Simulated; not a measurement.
# C4H10BN: single points with varied inputs

How do the results and run time of C4H10BN respond when the settings are drawn wide?

Program: an electronic-structure code, Gaussian basis. Level of theory: the settings change from run to run. These are calculated values, not measurements.

## (1) The molecule

The structure was relaxed beforehand with PBE0-D4 in a triple-zeta def2 set.

SMILES `BN(C)CC=C`, 16 atoms, charge 0, spin multiplicity 1.

Atoms are counted from 1 here; the program's logs count them from 0.

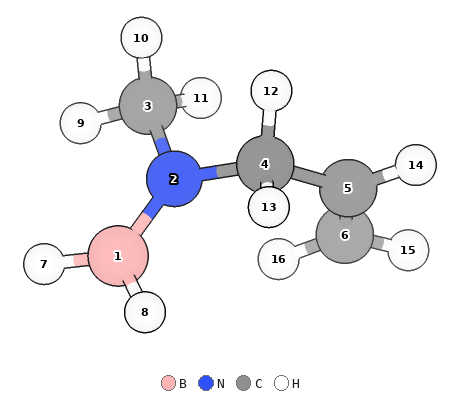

The geometry (boron pink, nitrogen blue, carbon grey, hydrogen white); atoms are numbered from 1 in the order of the file.

## (2) B2GP-PLYP/pcseg-2

This run has coordinates scaled by 0.92, density fitting with def2-universal-jkfit, the search for lower states set to full.

in.yaml reads:

```yaml
crystal:
  periodic: [false, false, false]
  atoms:
    - {symbol: B, position_ang: [-0.457944, -1.136437, -1.344969]}
    - {symbol: N, position_ang: [0.282480, -0.473878, -0.546256]}
    - {symbol: C, position_ang: [1.112028, -1.042381, 0.328387]}
    - {symbol: C, position_ang: [0.289389, 0.856892, -0.511226]}
    - {symbol: C, position_ang: [-0.409689, 1.416098, 0.538907]}
    - {symbol: C, position_ang: [-1.177426, 0.825676, 1.277210]}
    - {symbol: H, position_ang: [-0.430375, -2.237273, -1.311217]}
    - {symbol: H, position_ang: [-1.102720, -0.587284, -2.049669]}
    - {symbol: H, position_ang: [1.021698, -2.038332, 0.276498]}
    - {symbol: H, position_ang: [2.067420, -0.793251, 0.124253]}
    - {symbol: H, position_ang: [0.909781, -0.744907, 1.268050]}
    - {symbol: H, position_ang: [1.244831, 1.184843, -0.477496]}
    - {symbol: H, position_ang: [-0.095678, 1.201347, -1.375321]}
    - {symbol: H, position_ang: [-0.261519, 2.398022, 0.664254]}
    - {symbol: H, position_ang: [-1.662609, 1.301997, 2.005674]}
    - {symbol: H, position_ang: [-1.350828, -0.151834, 1.173862]}
basis:
  gaussian: {orbitals: pcseg-2, fitting: {mean_field: def2-universal-jkfit}}
hamiltonian: {xc: {name: B2GP-PLYP}}
scf: {lower_state_search: full}
output: {forces: true}
```

Launch:

```bash
$ dft run in.yaml --threads 4 --pin off --events-out ev --progress --plain --max-ram 11315MiB
```

The log of the run, cut to the lines that bear on the results:

```text
Functional definition: B2GP-PLYP
  name "B2GP-PLYP"
  cite "Karton, Tarnopolsky, Lamère, Schatz & Martin, J. Phys. Chem. A 112, 12868 (2008) doi:10.1021/jp801805p"
  cite "Becke, Phys. Rev. A 38, 3098 (1988) doi:10.1103/PhysRevA.38.3098"
  cite "Lee, Yang & Parr, Phys. Rev. B 37, 785 (1988) doi:10.1103/PhysRevB.37.785"
[...]
632 factors; integrals over basis functions are off by at most 9.6e-1 eV
[...]
mean field -6458.15140961 eV, -237.3326868108 hartree, gradient 2.4e-6 eV, S^2 0.000000; 0 other end points of the search recorded, 0 dependent functions left out
6 core orbitals not correlated: weight in the atoms' cores, before any rotation towards them, 1.000 or more for the frozen orbitals, at most 0.000 for the correlated occupied ones
reference -6458.15156031 eV, -237.3326923492 hartree; 17, 17 occupied and 297, 297 virtual orbitals, 632 factors
second order -30.20411058 eV of doubles, -0.00000000 eV of singles
[...]
Total energy: -6469.02504012 eV, -237.7322853619 hartree
Atom 0 at    -0.457944    -1.136437    -1.344969 Å, force    -2.496950    -2.287740    -2.720593 eV/Å
Atom 1 at     0.282480    -0.473878    -0.546256 Å, force     0.411597     0.045952     0.081017 eV/Å
Atom 2 at     1.112028    -1.042381     0.328387 Å, force     1.170195    -0.927088     1.237667 eV/Å
Atom 3 at     0.289389     0.856892    -0.511226 Å, force     0.658826     1.386166    -0.937421 eV/Å
Atom 4 at    -0.409689     1.416098     0.538907 Å, force     2.490161     3.111900    -1.976630 eV/Å
Atom 5 at    -1.177426     0.825676     1.277210 Å, force    -3.372629    -2.345489     3.318278 eV/Å
Atom 6 at    -0.430375    -2.237273    -1.311217 Å, force    -0.042239    -2.714417    -0.020073 eV/Å
Atom 7 at    -1.102720    -0.587284    -2.049669 Å, force    -1.639184     1.234127    -1.793980 eV/Å
Atom 8 at     1.021698    -2.038332     0.276498 Å, force    -0.133114    -3.656665     0.025082 eV/Å
Atom 9 at     2.067420    -0.793251     0.124253 Å, force     3.482986     0.796706    -0.578154 eV/Å
Atom 10 at     0.909781    -0.744907     1.268050 Å, force    -0.536427     0.923465     3.443278 eV/Å
Atom 11 at     1.244831     1.184843    -0.477496 Å, force     3.372933     1.293755    -0.007019 eV/Å
Atom 12 at    -0.095678     1.201347    -1.375321 Å, force    -1.245751     1.448341    -3.069871 eV/Å
Atom 13 at    -0.261519     2.398022     0.664254 Å, force     0.532964     3.644384     0.469240 eV/Å
Atom 14 at    -1.662609     1.301997     2.005674 Å, force    -1.899912     1.670924     2.771935 eV/Å
Atom 15 at    -1.350828    -0.151834     1.173862 Å, force    -0.753455    -3.624320    -0.242754 eV/Å
Dipole moment:     0.268181     0.236467     0.218688 e Å
```

Run time: 20 s. Hardware: 4 threads of Arm Neoverse V1, shared host; peak memory 0.84 GiB.

Largest force 5.281 eV/Å, dipole 2.01 D.

## (3) wB97/def2-TZVPP

This run has charge -1, multiplicity 2, the search for lower states set to off.

in.yaml reads:

```yaml
crystal:
  periodic: [false, false, false]
  atoms:
    - {symbol: B, position_ang: [-0.497766, -1.235258, -1.461923]}
    - {symbol: N, position_ang: [0.307044, -0.515085, -0.593756]}
    - {symbol: C, position_ang: [1.208726, -1.133022, 0.356942]}
    - {symbol: C, position_ang: [0.314553, 0.931405, -0.555680]}
    - {symbol: C, position_ang: [-0.445314, 1.539237, 0.585768]}
    - {symbol: C, position_ang: [-1.279810, 0.897474, 1.388271]}
    - {symbol: H, position_ang: [-0.467799, -2.431818, -1.425236]}
    - {symbol: H, position_ang: [-1.198609, -0.638352, -2.227901]}
    - {symbol: H, position_ang: [1.110542, -2.215578, 0.300541]}
    - {symbol: H, position_ang: [2.247196, -0.862229, 0.135058]}
    - {symbol: H, position_ang: [0.988892, -0.809681, 1.378315]}
    - {symbol: H, position_ang: [1.353077, 1.287873, -0.519018]}
    - {symbol: H, position_ang: [-0.103998, 1.305812, -1.494914]}
    - {symbol: H, position_ang: [-0.284259, 2.606545, 0.722015]}
    - {symbol: H, position_ang: [-1.807184, 1.415214, 2.180081]}
    - {symbol: H, position_ang: [-1.468292, -0.165037, 1.275937]}
basis:
  gaussian: {orbitals: def2-TZVPP}
total_charge: -1
magnetization: {spin_polarized: true, initial_magnetization: 1}
hamiltonian: {xc: {name: wB97}}
scf: {lower_state_search: off}
output: {forces: true}
```

Launched as before.

The log of the run, cut to the lines that bear on the results:

```text
Functional definition: wB97
  name "wB97"
  cite "Chai & Head-Gordon, J. Chem. Phys. 128, 084106 (2008) doi:10.1063/1.2834918"
  cite "Becke, J. Chem. Phys. 107, 8554 (1997) doi:10.1063/1.475007"
[...]
  # The coefficients of nought are those of the uniform gas.
[...]
      + integral(e_c_pw_opposite_spin*poly(b97_u_opposite, 1, cos1, cos2, cos3, cos4))
[...]
1634 factors; their error is unknown
549 factors; integrals over basis functions are off by at most 2.8e-5 eV
[...]
mean field -6476.24706564 eV, -237.9976899045 hartree, gradient 7.4e-6 eV, S^2 0.755447; 0 other end points of the search recorded, 0 dependent functions left out
[...]
reference -6476.24705349 eV, -237.9976894580 hartree; 24, 23 occupied and 302, 303 virtual orbitals, 1634 factors
Total energy: -6476.24705349 eV, -237.9976894580 hartree
[...]
Atom 8 at     1.110542    -2.215578     0.300541 Å, force     0.008687    -0.126542    -0.011448 eV/Å
Atom 9 at     2.247196    -0.862229     0.135058 Å, force     0.075699     0.049857    -0.064560 eV/Å
Atom 10 at     0.988892    -0.809681     1.378315 Å, force    -0.156124     0.100932     0.023963 eV/Å
Atom 11 at     1.353077     1.287873    -0.519018 Å, force     0.317978    -0.115099    -0.225259 eV/Å
Atom 12 at    -0.103998     1.305812    -1.494914 Å, force     0.034594    -0.277728    -0.686030 eV/Å
Atom 13 at    -0.284259     2.606545     0.722015 Å, force     0.205900     0.081967    -0.083634 eV/Å
Atom 14 at    -1.807184     1.415214     2.180081 Å, force    -0.130177    -0.075679     0.110424 eV/Å
Atom 15 at    -1.468292    -0.165037     1.275937 Å, force    -0.173595    -0.116521     0.116409 eV/Å
Dipole moment:     0.874669    -0.542784    -0.459184 e Å
Checks for a lower state left out: stability, starts, cluster_reference, orbital_swaps, neighbouring_geometries, increment
```

It took 24 s on 4 threads of Arm Neoverse V1, shared host; peak memory 0.8 GiB.

Largest force 5.378 eV/Å, ⟨S²⟩ 0.755.

## (4) PBE0-DH/6-31++G**

Set apart from the defaults: density fitting with cc-pVTZ-jkfit.

in.yaml: that of step 3 with these lines changed.

```diff
@@ -20,7 +20,3 @@
 basis:
-  gaussian: {orbitals: def2-TZVPP}
-total_charge: -1
-magnetization: {spin_polarized: true, initial_magnetization: 1}
-hamiltonian: {xc: {name: wB97}}
-scf: {lower_state_search: off}
-output: {forces: true}
+  gaussian: {orbitals: "6-31++G**", fitting: {mean_field: cc-pVTZ-jkfit}}
+hamiltonian: {xc: {name: PBE0-DH}}
```

Same command.

The log of the run, cut to the lines that bear on the results:

```text
Functional definition: PBE0-DH
  name "PBE0-DH"
  cite "Brémond & Adamo, J. Chem. Phys. 135, 024106 (2011) doi:10.1063/1.3604569"
  cite "Perdew, Burke & Ernzerhof, Phys. Rev. Lett. 77, 3865 (1996) doi:10.1103/PhysRevLett.77.3865"
[...]
774 factors; integrals over basis functions are off by at most 1.5e-1 eV
[...]
mean field -6465.99535391 eV, -237.6209464471 hartree, gradient 4.7e-6 eV, S^2 0.000000; 0 other end points of the search recorded, 0 dependent functions left out
6 core orbitals not correlated: weight in the atoms' cores, before any rotation towards them, 1.000 or more for the frozen orbitals, at most 0.000 for the correlated occupied ones
reference -6465.99540953 eV, -237.6209484912 hartree; 17, 17 occupied and 151, 151 virtual orbitals, 774 factors
second order -27.87446603 eV of doubles, -0.00000000 eV of singles
Total energy: -6469.47971779 eV, -237.7489944578 hartree
```

Wall time 4.2 s (4 threads of Arm Neoverse V1, shared host); peak memory 0.31 GiB.

## (5) r2SCAN/def2-SVP

This run has relativity set to scalar.

in.yaml: that of step 4 with these lines changed.

```diff
@@ -20,3 +20,4 @@
 basis:
-  gaussian: {orbitals: "6-31++G**", fitting: {mean_field: cc-pVTZ-jkfit}}
-hamiltonian: {xc: {name: PBE0-DH}}
+  gaussian: {orbitals: def2-SVP}
+hamiltonian: {xc: {name: r2SCAN}, pseudopotentials: {relativity: scalar}}
+output: {forces: true}
```

Launched as before.

The log of the run, cut to the lines that bear on the results:

```text
Functional definition: r2SCAN
  name "r2SCAN"
  cite "Furness, Kaplan, Ning, Perdew & Sun, J. Phys. Chem. Lett. 11, 8208 (2020) doi:10.1021/acs.jpclett.0c02405"
  cite "Furness, Kaplan, Ning, Perdew & Sun, J. Phys. Chem. Lett. 11, 9248 (2020) doi:10.1021/acs.jpclett.0c03077"
  parent r2scan
[...]
1538 factors; their error is unknown
[...]
mean field -6470.78078974 eV, -237.7968079703 hartree, gradient 1.6e-5 eV, S^2 0.000000; 0 other end points of the search recorded, 0 dependent functions left out
[...]
reference -6470.78080122 eV, -237.7968083920 hartree; 23, 23 occupied and 111, 111 virtual orbitals, 1538 factors
Total energy: -6470.78080122 eV, -237.7968083920 hartree
Relativity: scalar
Atom 0 at    -0.497766    -1.235258    -1.461923 Å, force    -0.104973    -0.093077    -0.101281 eV/Å
[...]
Atom 6 at    -0.467799    -2.431818    -1.425236 Å, force     0.005543    -0.278022     0.007019 eV/Å
Atom 7 at    -1.198609    -0.638352    -2.227901 Å, force    -0.163990     0.141048    -0.180305 eV/Å
Atom 8 at     1.110542    -2.215578     0.300541 Å, force    -0.011872    -0.307688     0.001680 eV/Å
Atom 9 at     2.247196    -0.862229     0.135058 Å, force     0.296102     0.068855    -0.043854 eV/Å
Atom 10 at     0.988892    -0.809681     1.378315 Å, force    -0.043561     0.087752     0.301125 eV/Å
Atom 11 at     1.353077     1.287873    -0.519018 Å, force     0.294236     0.125851    -0.014515 eV/Å
Atom 12 at    -0.103998     1.305812    -1.494914 Å, force    -0.099438     0.127645    -0.275338 eV/Å
Atom 13 at    -0.284259     2.606545     0.722015 Å, force     0.058046     0.364816     0.037600 eV/Å
Atom 14 at    -1.807184     1.415214     2.180081 Å, force    -0.185742     0.178025     0.274573 eV/Å
Atom 15 at    -1.468292    -0.165037     1.275937 Å, force    -0.063019    -0.369924    -0.039338 eV/Å
Dipole moment:     0.275952     0.233858     0.239120 e Å
```

It took 3.7 s on 4 threads of Arm Neoverse V1, shared host.

Largest force 0.475 eV/Å, dipole 2.08 D.

## (6) B3LYP/pcseg-2

in.yaml: that of step 5 with these lines changed.

```diff
@@ -20,4 +20,4 @@
 basis:
-  gaussian: {orbitals: def2-SVP}
-hamiltonian: {xc: {name: r2SCAN}, pseudopotentials: {relativity: scalar}}
+  gaussian: {orbitals: pcseg-2}
+hamiltonian: {xc: {name: B3LYP}}
 output: {forces: true}
```

Same command.

The log of the run, cut to the lines that bear on the results:

```text
Functional definition: B3LYP
  name "B3LYP"
  cite "Stephens, Devlin, Chabalowski & Frisch, J. Phys. Chem. 98, 11623 (1994) doi:10.1021/j100096a001"
  cite "Becke, Phys. Rev. A 38, 3098 (1988) doi:10.1103/PhysRevA.38.3098"
  cite "Lee, Yang & Parr, Phys. Rev. B 37, 785 (1988) doi:10.1103/PhysRevB.37.785"
  cite "Vosko, Wilk & Nusair, Can. J. Phys. 58, 1200 (1980) doi:10.1139/p80-159"
[...]
1490 factors; their error is unknown
[...]
mean field -6480.27751183 eV, -238.1458060699 hartree, gradient 1.5e-5 eV, S^2 0.000000; 0 other end points of the search recorded, 0 dependent functions left out
[...]
reference -6480.27785602 eV, -238.1458187186 hartree; 23, 23 occupied and 297, 297 virtual orbitals, 1490 factors
Total energy: -6480.27785602 eV, -238.1458187186 hartree
Atom 0 at    -0.497766    -1.235258    -1.461923 Å, force    -0.103078    -0.117323    -0.143003 eV/Å
[...]
Atom 6 at    -0.467799    -2.431818    -1.425236 Å, force    -0.022420     0.120945    -0.023456 eV/Å
Atom 7 at    -1.198609    -0.638352    -2.227901 Å, force     0.062575    -0.087420     0.066733 eV/Å
Atom 8 at     1.110542    -2.215578     0.300541 Å, force     0.029735     0.069859     0.025700 eV/Å
Atom 9 at     2.247196    -0.862229     0.135058 Å, force    -0.045008    -0.025446     0.023931 eV/Å
Atom 10 at     0.988892    -0.809681     1.378315 Å, force     0.039844    -0.048246    -0.064030 eV/Å
Atom 11 at     1.353077     1.287873    -0.519018 Å, force    -0.058880    -0.009435    -0.015479 eV/Å
Atom 12 at    -0.103998     1.305812    -1.494914 Å, force     0.044107    -0.009229     0.060485 eV/Å
Atom 13 at    -0.284259     2.606545     0.722015 Å, force    -0.010130    -0.069437    -0.009798 eV/Å
Atom 14 at    -1.807184     1.415214     2.180081 Å, force     0.025955    -0.051120    -0.050647 eV/Å
Atom 15 at    -1.468292    -0.165037     1.275937 Å, force    -0.009509     0.105917     0.044080 eV/Å
Dipole moment:     0.258987     0.216958     0.214762 e Å
```

Run time: 9.6 s. Hardware: 4 threads of Arm Neoverse V1, shared host; peak memory 1.1 GiB.

Largest force 0.387 eV/Å, dipole 1.92 D.

(Continued in part 2 of 2.)
